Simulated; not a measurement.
# Co (Cobalt) (001): surface energy and levels

This session takes Co (Cobalt) and sets out to compute energy, relaxation and work function or band edges of the (001) face.

Method: DFT LDA, scalar-relativistic, plane waves, PAW.

**1. Starting point**

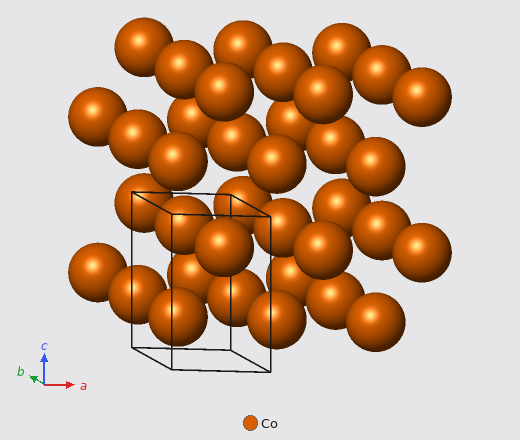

The starting structure, seen slightly off an axis (cobalt orange). 3×3×2 cells are drawn.

As a file:

```cif
data_structure
_symmetry_space_group_name_H-M 'P 1'
_symmetry_Int_Tables_number 1
_cell_length_a 2.4291
_cell_length_b 2.4291
_cell_length_c 3.9188
_cell_angle_alpha 90.000
_cell_angle_beta 90.000
_cell_angle_gamma 120.000
_cell_volume 20.03
loop_
_atom_site_label
_atom_site_type_symbol
_atom_site_fract_x
_atom_site_fract_y
_atom_site_fract_z
_atom_site_occupancy
Co1 Co 0.33333 0.66667 0.25000 1
Co2 Co 0.66667 0.33333 0.75000 1
```

This cell was relaxed beforehand with the same method: volume 10.01 Å³/atom, gap on the mesh none (metal), site moments up to 1.6 μB.

**2. Bulk reference on the slab's mesh**

input.yaml

```yaml
crystal:
  lattice:
    - [2.4291469062, 0.0, 0.0]
    - [-1.2145734531, 2.1037029303, 0.0]
    - [0.0, 0.0, 3.9188244411]
  atoms:
    - { symbol: Co, position: [0.3333333333, 0.6666666667, 0.25], spin: 1.72 }
    - { symbol: Co, position: [0.6666666667, 0.3333333333, 0.75], spin: 1.72 }
basis:
  ecutwfc: 420
kpoints:
  mp_grid: { grid: [15, 15, 9] }
hamiltonian:
  xc: lda
scf:
  occupations: { method: gaussian, width: 0.1 }
output:
  forces: true
  stress: true
  eigenvalues: true
  populations: true
magnetization:
  spin_polarized: true
```

Command:

```sh
dft run input.yaml --threads 2 --pin off --max-ram 5120MiB --backend cpu --events-out ev --progress --plain --runs-dir out
```

What it wrote, shortened:

```text
Warning: RAYON_NUM_THREADS=2 ignored (pool sized by the plan → 2); use --threads N
[...]
Pseudopotentials: kind: paw
Pseudopotential: Co, paw, valence charge 17, recommended cutoff 420 eV (normal), Co.paw
Functional definition: SPW92
[...]
Crystal: 2 atoms, lattice volume = 20.026 Å³
Basis set: ecut = 420 eV, 391 PW (Γ)
Bands: 23, of which v1, the nominal top of the filled ones, is band 17 counted from 1 (16 counted from 0)
Symmetry: 24 space group operations
Space group: P63/mmc (ITA 194), of the structure as read, at distance tolerance 2.7e-5 Å
Magnetic group: BNS 194.263 (UNI 1493), of the structure as read, at distance tolerance 2.7e-5 Å
k-points: 135 of 2025
[...]
Starting moments: Σ|m| = 3.44 μB on 2 of 2 sites
[...]
Free energy (F): -10125.537326 eV
[...]
E sigma→0 (E₀):  -10125.532812 eV
Entropy (-TS):   -0.009029 eV (-4.515 meV/atom)
Fermi energy:    20.075795 eV
[...]
--- Forces (eV/Å), atoms counted from 1 ---
  atom   1  Co     0.00000000     0.00000000     0.00000000
  atom   2  Co     0.00000000    -0.00000000     0.00000000
[...]
--- Stress (GPa, compression-positive) ---
        0.151651       0.000000       0.000000
        0.000000       0.151651       0.000000
        0.000000       0.000000       0.162479
  P = ⅓ Tr σ = 0.1553 GPa (1.553 kbar)
--- Band table (eV; the first three rows and the last of 270) ---
[... band rows left out ...]
[...]
--- Löwdin populations: 2 sites ---
  site symbol       q [e]    m [muB]
     0     Co     16.7918     1.5704
     1     Co     16.7918     1.5704
  spilling = 0.012247 (of n_electrons = 34.000000)
```

Wall time 7.2 s (2 threads of Arm Neoverse V1, shared host); peak memory 0.39 GiB.

The bulk reference has the slab's in-plane cell, mesh and smearing. Its energy with the smearing taken to zero: -5062.7664 eV/atom.

**3. The (001) slab**

Miller indices refer to the conventional cell of the relaxed bulk, P6_3/mmc (No. 194): a = 2.429 Å, b = 2.429 Å, c = 3.919 Å, α = 90.00°, β = 90.00°, γ = 120.00°.

Cut from the relaxed bulk: a (001) slab, 11.8 Å thick as cut, with 15 Å of vacuum; its outer planes are Co (top) and Co (bottom).

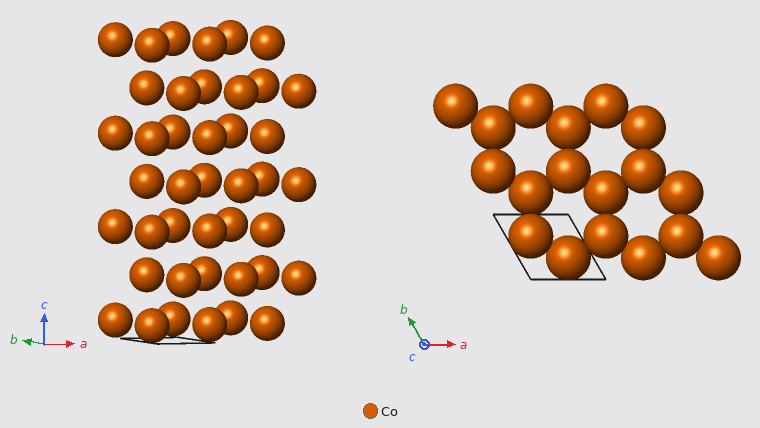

The slab as cut, seen from the side (left, normal up) and from above (right); cobalt orange. 3×3 surface cells are drawn (two deep in side views), with atoms on the cell's edges repeated; the outline under the slab is one cell, and the vacuum is left out.

(Part 1 of 3 ends here.)
